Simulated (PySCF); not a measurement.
**Run report: GaBrF2 (charge +1), single-point calculation**

System: GaBrF2, charge +1, multiplicity 2.
Method: PBE0/def2-TZVP, UKS (PySCF 2.14.0).

The geometry is that of the parent species in another charge or spin state. The geometry comes from this level: PBE0-D4/def2-TZVP.

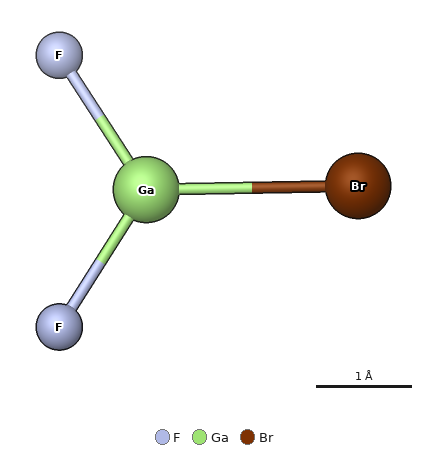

The structure (ball-and-stick view, seen at a tilt). Sticks mark near contacts. Bond lengths as drawn: Br–Ga 2.24 Å and F–Ga 1.73 Å.

## Summary

```csv
quantity,value
outcome,converged
total energy,−4697.747468 hartree
basis functions,158
⟨S²⟩,0.754
hardware,"1 thread of Arm Neoverse V2, 24 GiB of memory available, shared host"
wall time,59 s
peak memory,1.2 GiB
```

Also noted for this run: dipole of an ion depends on the origin; the logged alpha LUMO, the gap or both are in doubt.

## Input file (run.py)
```python
from pyscf import gto, dft

molecule = gto.M(
    atom='''
F     -1.494962    -0.856424     2.887124
Ga     0.107525    -0.125289     0.131147
F      3.201574    -1.171252    -0.043842
Br    -1.709257     2.039014    -3.012601
''',
    spin=1,
    basis='def2-tzvp',
    unit='bohr',
    charge=1,
    max_memory=1860,
    verbose=4,
)

myscf = dft.UKS(molecule, xc='pbe0')
myscf.conv_tol = 1e-10
myscf.grids.level = 4
myscf.kernel()
if not myscf.converged:
    myscf = myscf.newton().run(myscf.mo_coeff, myscf.mo_occ)

e_tot = myscf.e_tot
print(f'total energy: {e_tot:.8f} hartree')
```

Run as:
```bash
OMP_NUM_THREADS=1 python run.py
```

## What the program printed
```
PySCF version 2.14.0

[INPUT] num. atoms = 4
[INPUT] num. electrons = 83
[INPUT] charge = 1
[INPUT] spin (= nelec alpha-beta = 2S) = 1
[INPUT] symmetry False subgroup None
[INPUT] Mole.unit = bohr
[INPUT] Symbol           X                Y                Z      unit          X                Y                Z       unit  Magmom
[INPUT]  1 F     -0.791099821591  -0.453200063685   1.527800225900 AA   -1.494962000000  -0.856424000000   2.887124000000 Bohr   0.0
[INPUT]  2 Ga     0.056899779604  -0.066300083579   0.069400003681 AA    0.107525000000  -0.125289000000   0.131147000000 Bohr   0.0
[INPUT]  3 F      1.694199999874  -0.619799866644  -0.023200187281 AA    3.201574000000  -1.171252000000  -0.043842000000 Bohr   0.0
[INPUT]  4 Br    -0.904499852005   1.078999741547  -1.594199794795 AA   -1.709257000000   2.039014000000  -3.012601000000 Bohr   0.0

nuclear repulsion = 537.701391616045
number of shells = 54
number of NR pGTOs = 295
number of NR cGTOs = 158
basis = def2-tzvp
ecp = {}

******** <class 'pyscf.dft.uks.UKS'> ********
method = UKS
initial guess = minao
damping factor = 0
level_shift factor = 0
DIIS = <class 'pyscf.scf.diis.CDIIS'>
diis_start_cycle = 1
diis_space = 8
diis_damp = 0
SCF conv_tol = 1e-10
SCF conv_tol_grad = None
SCF max_cycles = 50
direct_scf = True
direct_scf_tol = 1e-13
number electrons alpha = 42  beta = 41
XC library pyscf.dft.libxc version 7.0.0
    S. Lehtola, C. Steigemann, M. J.T. Oliveira, and M. A.L. Marques.,  SoftwareX 7, 1–5 (2018)
XC functionals = pbe0
radial grids:
    Treutler-Ahlrichs [JCP 102, 346 (1995); DOI:10.1063/1.469408] (M4) radial grids

becke partition: Becke, JCP 88, 2547 (1988); DOI:10.1063/1.454033
pruning grids: <function nwchem_prune>
grids dens level: 4
symmetrized grids: False
atomic radii adjust function: <function treutler_atomic_radii_adjust>
small_rho_cutoff = 0
Set gradient conv threshold to 1e-05
tot grids = 118240
init E= -4696.78391617796
  alpha nocc = 42  HOMO = -0.345510350543415  LUMO = -0.111997635545492
  beta  nocc = 41  HOMO = -0.348000152801935  LUMO = -0.345510350543419

WARN: HOMO -0.345510350543415 >= LUMO -0.345510350543419

cycle= 1 E= -4697.50200621943  delta_E= -0.718  |g|= 0.89  |ddm|= 1.53
  alpha nocc = 42  HOMO = -0.435908740945644  LUMO = -0.333398742213982
  beta  nocc = 41  HOMO = -0.445345680865303  LUMO = -0.435489362629354

WARN: HOMO -0.435908740945644 >= LUMO -0.435489362629354

cycle= 2 E= -4695.73316533671  delta_E= 1.77  |g|= 2.33  |ddm|= 1.87
  alpha nocc = 42  HOMO = -0.624551186453598  LUMO = -0.333912842962732
  beta  nocc = 41  HOMO = -0.612965632167024  LUMO = -0.536937720112149
  HOMO = -0.612965632167  LUMO = -0.536937720112  gap/eV = 2.06882
cycle= 3 E= -4697.70336613061  delta_E= -1.97  |g|= 0.364  |ddm|= 1.52
  alpha nocc = 42  HOMO = -0.619770230679831  LUMO = -0.307157245242938
  beta  nocc = 41  HOMO = -0.595710252646806  LUMO = -0.548644314244425
  HOMO = -0.595710252647  LUMO = -0.548644314244  gap/eV = 1.28073
cycle= 4 E= -4697.74588776197  delta_E= -0.0425  |g|= 0.0823  |ddm|= 0.228
  alpha nocc = 42  HOMO = -0.607234516455367  LUMO = -0.304187923003306
  beta  nocc = 41  HOMO = -0.60107059893807  LUMO = -0.539578423928766
  HOMO = -0.601070598938  LUMO = -0.539578423929  gap/eV = 1.67329
cycle= 5 E= -4697.74723203465  delta_E= -0.00134  |g|= 0.0254  |ddm|= 0.0644
  alpha nocc = 42  HOMO = -0.611900424576992  LUMO = -0.304656813856443
  beta  nocc = 41  HOMO = -0.609003462153363  LUMO = -0.533195460730582
  HOMO = -0.609003462153  LUMO = -0.533195460731  gap/eV = 2.06284
cycle= 6 E= -4697.74744970543  delta_E= -0.000218  |g|= 0.00604  |ddm|= 0.0171
  alpha nocc = 42  HOMO = -0.612924953620234  LUMO = -0.304005469018041
  beta  nocc = 41  HOMO = -0.61084435058307  LUMO = -0.531207105282498
  HOMO = -0.610844350583  LUMO = -0.531207105282  gap/eV = 2.16704
cycle= 7 E= -4697.74746607847  delta_E= -1.64e-05  |g|= 0.00157  |ddm|= 0.00623
  alpha nocc = 42  HOMO = -0.612814648403449  LUMO = -0.304175115582048
  beta  nocc = 41  HOMO = -0.610939102124545  LUMO = -0.531360061750092
  HOMO = -0.610939102125  LUMO = -0.53136006175  gap/eV = 2.16546
cycle= 8 E= -4697.74746770651  delta_E= -1.63e-06  |g|= 0.000589  |ddm|= 0.00188
  alpha nocc = 42  HOMO = -0.612646685389847  LUMO = -0.304114683058167
  beta  nocc = 41  HOMO = -0.610857847285986  LUMO = -0.531360592394314
  HOMO = -0.610857847286  LUMO = -0.531360592394  gap/eV = 2.16323
cycle= 9 E= -4697.74746799052  delta_E= -2.84e-07  |g|= 0.000191  |ddm|= 0.000817
  alpha nocc = 42  HOMO = -0.612651668119899  LUMO = -0.304126367184999
  beta  nocc = 41  HOMO = -0.61089333629583  LUMO = -0.531343579666867
  HOMO = -0.610893336296  LUMO = -0.531343579667  gap/eV = 2.16466
cycle= 10 E= -4697.74746802029  delta_E= -2.98e-08  |g|= 0.000196  |ddm|= 0.000392
  alpha nocc = 42  HOMO = -0.61264737412081  LUMO = -0.304125626401466
  beta  nocc = 41  HOMO = -0.610899476100099  LUMO = -0.531351360671358
  HOMO = -0.6108994761  LUMO = -0.531351360671  gap/eV = 2.16461
cycle= 11 E= -4697.74746803576  delta_E= -1.55e-08  |g|= 5.75e-05  |ddm|= 0.000161
  alpha nocc = 42  HOMO = -0.612654137055719  LUMO = -0.304123925776987
  beta  nocc = 41  HOMO = -0.610905314795687  LUMO = -0.531357312214702
  HOMO = -0.610905314796  LUMO = -0.531357312215  gap/eV = 2.16461
cycle= 12 E= -4697.74746803801  delta_E= -2.25e-09  |g|= 3.07e-05  |ddm|= 8.57e-05
  alpha nocc = 42  HOMO = -0.612658289058275  LUMO = -0.304124186198555
  beta  nocc = 41  HOMO = -0.61090786115073  LUMO = -0.531353448763831
  HOMO = -0.610907861151  LUMO = -0.531353448764  gap/eV = 2.16479
cycle= 13 E= -4697.74746803881  delta_E= -8e-10  |g|= 5.44e-06  |ddm|= 6.16e-05
  alpha nocc = 42  HOMO = -0.612658323813652  LUMO = -0.304123570122996
  beta  nocc = 41  HOMO = -0.610906922211187  LUMO = -0.531353761913557
  HOMO = -0.610906922211  LUMO = -0.531353761914  gap/eV = 2.16475
cycle= 14 E= -4697.74746803884  delta_E= -3.37e-11  |g|= 3.57e-06  |ddm|= 1.23e-05
  alpha nocc = 42  HOMO = -0.612658617480599  LUMO = -0.304123887558844
  beta  nocc = 41  HOMO = -0.610907008118993  LUMO = -0.531353797306224
  HOMO = -0.610907008119  LUMO = -0.531353797306  gap/eV = 2.16475
```

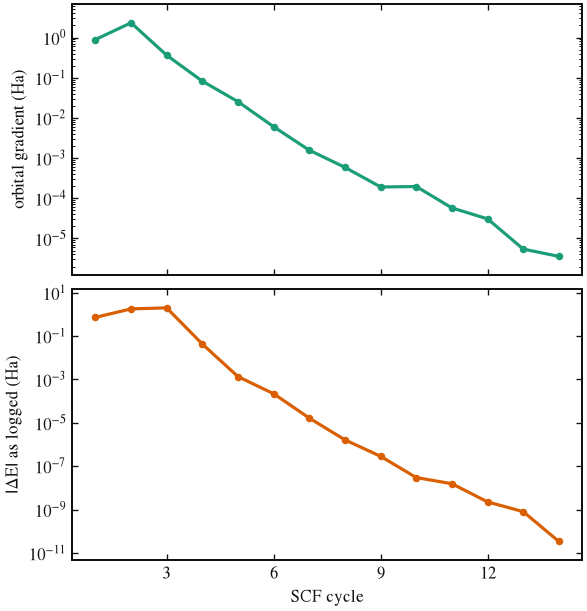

Convergence of the self-consistent field: orbital gradient and size of the energy change against the SCF cycle. The residual comes down, with one marked jump up, by a factor of about 2.5, at step 2.

```
Extra cycle  E= -4697.74746803886  delta_E= -1.27e-11  |g|= 4.37e-06  |ddm|= 4.01e-06
converged SCF energy = -4697.74746803886  <S^2> = 0.75363956  2S+1 = 2.0036363
total energy: -4697.74746804 hartree
```
